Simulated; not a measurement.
MnRhP: field-gradient calculation (part 1 of 2)

The run: field-gradient calculation of MnRhP (P-62m, 9 atoms in the cell). Method and program: DFT, PBE, plane-wave PAW, default files, scalar-relativistic, spin-polarised.

The structure derives from a Materials Project entry. Figures and captions count atoms from 1; the log counts them from 0 in places.

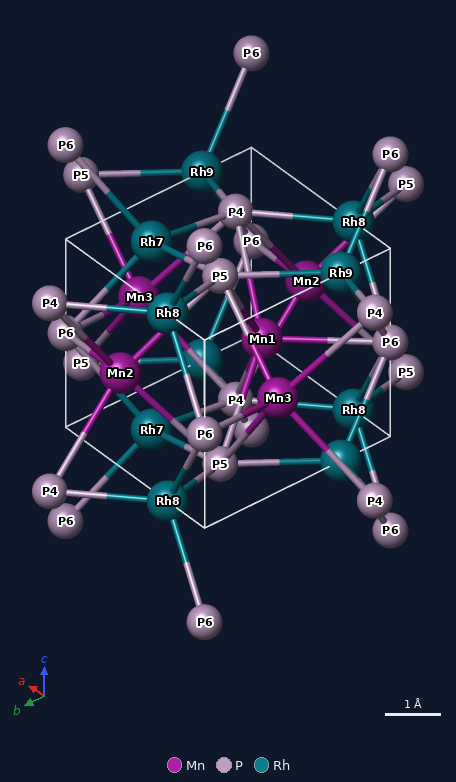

*The structure as given in the input (ball-and-stick view of the cell of the calculation, seen at an oblique angle; bonded neighbours outside the cell are drawn too; atoms are numbered from 1 in the order of the input).*

## Input file
```yaml
crystal:
  lattice:
    - [5.9964822205, 0.0, 0.0]
    - [-2.9982411103, 5.1931059363, 0.0]
    - [0.0, 0.0, 3.681793]
  atoms:
    - { symbol: Mn, position: [0.39479, 0.39479, 0.5], spin: 4.0 }
    - { symbol: Mn, position: [0.60521, 0.0, 0.5], spin: 4.0 }
    - { symbol: Mn, position: [0.0, 0.60521, 0.5], spin: 4.0 }
    - { symbol: P, position: [0.6666666667, 0.3333333333, 0.0] }
    - { symbol: P, position: [0.3333333333, 0.6666666667, 0.0] }
    - { symbol: P, position: [0.0, 0.0, 0.5] }
    - { symbol: Rh, position: [0.735009, 0.735009, 0.0] }
    - { symbol: Rh, position: [0.264991, 0.0, 0.0] }
    - { symbol: Rh, position: [0.0, 0.264991, 0.0] }
magnetization:
  spin_polarized: true
kpoints:
  mp_grid: { grid: [6, 6, 8] }
scf:
  occupations: { method: fermi_dirac, width: 0.05 }
hamiltonian:
  xc: pbe
  pseudopotentials: { kind: paw }
output:
  forces: true
  stress: true
  populations: true
  efg: { quadrupole_moments_barn: { Mn: 0.33 }, contact_densities: true }
```

Machine: 1 thread of Arm Neoverse V1, 24 GiB of memory available, shared host.

Launch command:
```bash
dft run input.yaml --threads 1 --pin off --max-ram 3072MiB --backend cpu --events-out ev --progress --plain --runs-dir out
```

## What the program printed
```
Rh: output.efg is read without spin–orbit coupling, which moves field gradients at and beside such atoms by some per cent and up to a factor of two; PAW files take it under magnetization.noncollinear and magnetization.spin_orbit
Engine: dft, aarch64-unknown-linux-gnu
Pseudopotentials: kind: paw
Pseudopotential: Mn, paw, valence charge 15, recommended cutoff 420 eV (normal), Mn.paw
Pseudopotential: P, paw, valence charge 5, recommended cutoff 420 eV (normal), P.paw
Pseudopotential: Rh, paw, valence charge 17, recommended cutoff 420 eV (normal), Rh.paw
Functional definition: PBE
  parameter kappa = 0.804
  parameter beta = 0.06672455060314922
  exchange = pbe_x(kappa = kappa, mu = beta*pi^2/3)
  correlation = pbe_c(beta = beta)
Crystal: 9 atoms, lattice volume = 114.652 Å³
Basis set: ecut = 420 eV, 2263 PW (Γ), exchange–correlation on 90×90×50 points (8 copies of the dense FFT grid, shifted against one another)
Bands: 74, of which v1, the nominal top of the filled ones, is band 56 counted from 1 (55 counted from 0)
Symmetry: 12 space group operations
Space group: P-62m (ITA 189), of the structure as read, at distance tolerance 4.9e-5 Å
Magnetic group: BNS 189.221 (UNI 1451), of the structure as read, at distance tolerance 4.9e-5 Å
k-points: 35 of 288 (time reversal used)
Non-local potential: Mn, projectors of the file, l = 0: 3, l = 1: 2, l = 2: 3, l = 3: 1
Non-local potential: P, projectors of the file, l = 0: 2, l = 1: 2, l = 2: 2
Non-local potential: Rh, projectors of the file, l = 0: 3, l = 1: 2, l = 2: 2, l = 3: 1
PAW form: soft (Blöchl's): semilocal exchange-correlation on the pseudo side does not see the compensation charge
PAW one-centre angular grid: Mn, 590 points (default); XC on 64 Gauss nodes
PAW one-centre angular grid: P, 110 points (default); XC on 64 Gauss nodes
PAW one-centre angular grid: Rh, 590 points (default); XC on 64 Gauss nodes
Initial density: superposition of atomic densities (chi_scale 0.1, normalization cell, long waves kept (reshape's long-wave potential 0.01 eV rms))
Starting moments: Σ|m| = 12 μB on 3 of 9 sites
Initial wavefunctions: pseudopotential atomic-orbital guess
Functional: x = pbe(κ = 0.804, μ = 0.2195149727645171), c = pbe(β = 0.06672455060314922)
SCF iter   1: F=—  HF=-33179.395751 eV  |F-HF|=—  |Δ(HF+E_count)|=         —  Δρ=1.08e-1 (↑8.08e-2 ↓1.08e-1)  dr2=5.44e1  dr2_m=1.51e0  M=8.945 μB ∫|m|=9.799 μB  β_m=0.30  ethr=3.10e-3  ⟨swp⟩=5.9  Hψ=18955  notcnv=0  defer=6
Mixer restart at iter 1: flushing history
preconditioner: auto → Kerker (q_TF=auto, 2.714 Å⁻¹)  [metal: Δε(μ)=0.006 eV  Ē_g=7.904 eV  σ=0.050 eV  W_gap=0.03  n_scr=44 (ndim 8)  ℏωp=27.5 eV  f_vac=0.000  D(μ)=7.50/eV (n_scr^D=70)]
spin=Collinear: Kerker preconditioning applied to the charge; magnetization (m = ρ↑ − ρ↓) channel mixes plain (no charge-response kernel on spin).
SCF iter   2: F=—  HF=-33176.969386 eV  |F-HF|=—  |Δ(HF+E_count)|=    2.43e0  Δρ=4.49e-2 (↑3.52e-2 ↓4.49e-2)  dr2=7.65e0  dr2_m=6.59e-1  M=9.172 μB ∫|m|=10.117 μB  β_m=0.38  ethr=3.10e-3  ⟨swp⟩=3.0  Hψ=10143  notcnv=0  defer=489
SCF iter   3: F=—  HF=-33177.020611 eV  |F-HF|=—  |Δ(HF+E_count)|=   5.12e-2  Δρ=1.78e-2 (↑1.31e-2 ↓1.78e-2)  dr2=7.94e-1  dr2_m=1.27e-1  M=9.174 μB ∫|m|=10.276 μB  β_m=0.58  ethr=3.10e-3  ⟨swp⟩=2.1  Hψ=7897  notcnv=0  defer=495
SCF iter   4: F=—  HF=-33177.285361 eV  |F-HF|=—  |Δ(HF+E_count)|=   2.65e-1  Δρ=9.12e-3 (↑9.12e-3 ↓5.82e-3)  dr2=1.22e-1  dr2_m=2.95e-2  M=9.090 μB ∫|m|=10.234 μB  β_m=0.64  ethr=7.15e-4  ⟨swp⟩=2.3  Hψ=8015  notcnv=0  defer=501
SCF iter   5: F=—  HF=-33177.207091 eV  |F-HF|=—  |Δ(HF+E_count)|=         —  Δρ=2.66e-3 (↑2.01e-3 ↓2.66e-3)  dr2=1.11e-2  dr2_m=7.05e-4  M=9.081 μB ∫|m|=10.256 μB  β_m=0.64  ethr=1.10e-4  ⟨swp⟩=2.1  Hψ=8485  notcnv=0  defer=511
Mixer restart at iter 5: flushing history
SCF iter   6: F=—  HF=-33177.226643 eV  |F-HF|=—  |Δ(HF+E_count)|=   1.96e-2  Δρ=1.80e-3 (↑7.46e-4 ↓1.80e-3)  dr2=2.49e-3  dr2_m=1.13e-3  M=9.103 μB ∫|m|=10.286 μB  β_m=0.82  ethr=1.00e-5  ⟨swp⟩=2.0  Hψ=9796  notcnv=0  defer=510
SCF iter   7: F=—  HF=-33177.232909 eV  |F-HF|=—  |Δ(HF+E_count)|=   6.27e-3  Δρ=9.17e-4 (↑5.31e-4 ↓9.17e-4)  dr2=2.68e-3  dr2_m=5.72e-5  M=9.112 μB ∫|m|=10.304 μB  β_m=0.90  ethr=2.24e-6  ⟨swp⟩=2.0  Hψ=8875  notcnv=0  defer=510
SCF iter   8: F=—  HF=-33177.232647 eV  |F-HF|=—  |Δ(HF+E_count)|=   2.62e-4  Δρ=1.27e-3 (↑1.27e-3 ↓5.30e-4)  dr2=2.57e-3  dr2_m=1.58e-4  M=9.122 μB ∫|m|=10.320 μB  β_m=0.74  ethr=2.24e-6  ⟨swp⟩=2.0  Hψ=9726  notcnv=0  defer=510
SCF iter   9: F=—  HF=-33177.232755 eV  |F-HF|=—  |Δ(HF+E_count)|=   1.09e-4  Δρ=6.46e-4 (↑6.46e-4 ↓2.57e-4)  dr2=5.92e-4  dr2_m=4.27e-5  M=9.119 μB ∫|m|=10.317 μB  β_m=0.83  ethr=2.24e-6  ⟨swp⟩=2.0  Hψ=5917  notcnv=0  defer=510
SCF iter  10: F=—  HF=-33177.232761 eV  |F-HF|=—  |Δ(HF+E_count)|=   5.59e-6  Δρ=1.97e-4 (↑1.97e-4 ↓9.91e-5)  dr2=8.08e-5  dr2_m=2.64e-6  M=9.117 μB ∫|m|=10.313 μB  β_m=0.92  ethr=5.34e-7  ⟨swp⟩=2.1  Hψ=6320  notcnv=0  defer=510
SCF iter  11: F=—  HF=-33177.232749 eV  |F-HF|=—  |Δ(HF+E_count)|=   1.14e-5  Δρ=2.12e-5 (↑2.12e-5 ↓1.25e-5)  dr2=1.20e-6  dr2_m=2.55e-8  M=9.116 μB ∫|m|=10.312 μB  β_m=0.96  ethr=7.28e-8  ⟨swp⟩=2.0  Hψ=6164  notcnv=0  defer=510
SCF iter  12: F=—  HF=-33177.232749 eV  |F-HF|=—  |Δ(HF+E_count)|=   6.14e-9  Δρ=2.09e-6 (↑1.91e-6 ↓2.09e-6)  dr2=2.58e-8  dr2_m=1.97e-10  M=9.116 μB ∫|m|=10.311 μB  β_m=0.98  ethr=1.08e-9  ⟨swp⟩=2.3  Hψ=8435  notcnv=0  defer=510
SCF iter  13: F=-33177.232749 eV  HF=-33177.232749 eV  |F-HF|=5.31e-9  |Δ(HF+E_count)|=  1.89e-10  Δρ=1.20e-6 (↑1.20e-6 ↓1.15e-6)  dr2=6.69e-9  dr2_m=1.73e-11  M=9.116 μB ∫|m|=10.311 μB  ethr=2.33e-11  ⟨swp⟩=9.1  Hψ=21843  notcnv=0
SCF 1 converged in 13 iterations: F = -33177.232749 eV  dr2 = 6.69e-9
  greatest PAW one-centre occupation: 1.002 electrons in one spin orbital (limit 2), on the Mn atom at site 1 (counted from 0), in its partial waves of l = 1
```

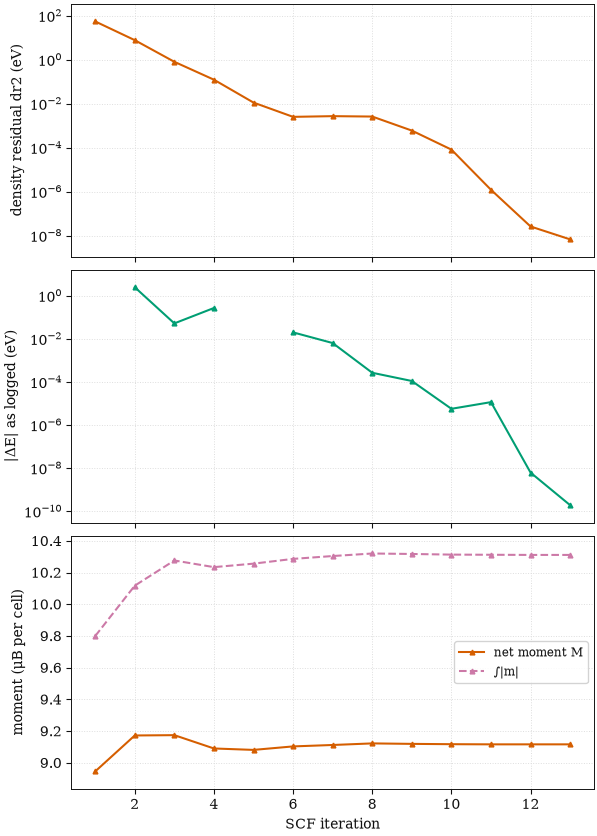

*Convergence of the self-consistent field: density residual dr2, size of the energy change and magnetic moment against the SCF iteration.*

The residual falls almost steadily, with no more than small rises. The net moment goes from 8.9 to 9.1 μB per cell.

```
SCF converged after 13 iterations
Magnetization: 9.1157 μB (60.0578 up, 50.9422 down)
Absolute magnetization: 10.3083 μB (∫|ρ↑−ρ↓|, with the PAW one-centre terms)
Spin contamination: 0.5862 ħ² per cell (⟨S²⟩ above its minimum at these occupations)
Per-site moments (μB) at R_I (Å): [(2.93845099602474, 0.9765323765308644), (2.938450996024742, 0.9765323765308644), (2.9384509960247427, 0.9765323765308644), (-0.08096507458707353, 0.9207536684430997), (-0.08096507458707361, 0.9207536684430997), (-0.08403092858722618, 0.9765323765308644), (0.04723503526461953, 0.9207536684431), (0.04723503526461954, 0.9207536684430997), (0.047235035264619675, 0.9207536684430997)]
Free energy (F): -33177.232749 eV
Harris-Foulkes:  -33177.232749 eV  (|F-HF|=5.31e-9)
Internal energy: -33177.195912 eV  (E = F + TS)
E sigma→0 (E₀):  -33177.214330 eV
Entropy (-TS):   -0.036838 eV (-4.093 meV/atom)
Fermi energy:    18.444912 eV
--- Per-component energies (eV) ---
  E_band       = -877.445363
  E_kinetic    = 2879.355476
  E_local      = -11538.000337  (includes V_loc(G=0)·N_el)
  E_nonlocal   = 1900.226523
  E_hartree    = 4551.540811
  E_xc         = -1202.571679
  E_vxc        = -1470.048969  (∫ρ·V_xc dr)
  E_paw        = -16381.520907  (= ΣΔE_a)
  E_vpaw       = -1752.062309  (= ΣTr[D̂ρ^β])
  E_aug_tail   = 0.002673  (compensation charges beyond the density's cutoff)
  E_ewald      = -13386.228472
  E_smearing   = -0.036838  (= −TS)
  E_closure    = 0.000000  (closes the sum)
  Σ components = -33177.232749   (vs F -33177.232749, Δ=0.00e0)
--- Forces (eV/Å), atoms counted from 1 ---
  atom   1  Mn     0.25574574     0.44296461     0.00000000
  atom   2  Mn    -0.51149147    -0.00000000     0.00000000
  atom   3  Mn     0.25574574    -0.44296461     0.00000000
  atom   4  P      0.00000000     0.00000000     0.00000000
  atom   5  P      0.00000000     0.00000000     0.00000000
  atom   6  P     -0.00000000    -0.00000000     0.00000000
  atom   7  Rh     0.06017848     0.10423219     0.00000000
  atom   8  Rh    -0.12035696    -0.00000000     0.00000000
  atom   9  Rh     0.06017848    -0.10423219     0.00000000
  max |Σ_I F_I| component: 9.02e-17 eV/Å
--- Stress (GPa, compression-positive) ---
       14.987071       0.000000       0.000000
        0.000000      14.987071       0.000000
        0.000000       0.000000       1.329084
  P = ⅓ Tr σ = 10.4344 GPa (104.344 kbar)
```

The run behind this (9 atoms in its input) needed 2.5 min of wall time on one thread of Arm Neoverse V1. The machine was shared with other jobs. The program was a development build.
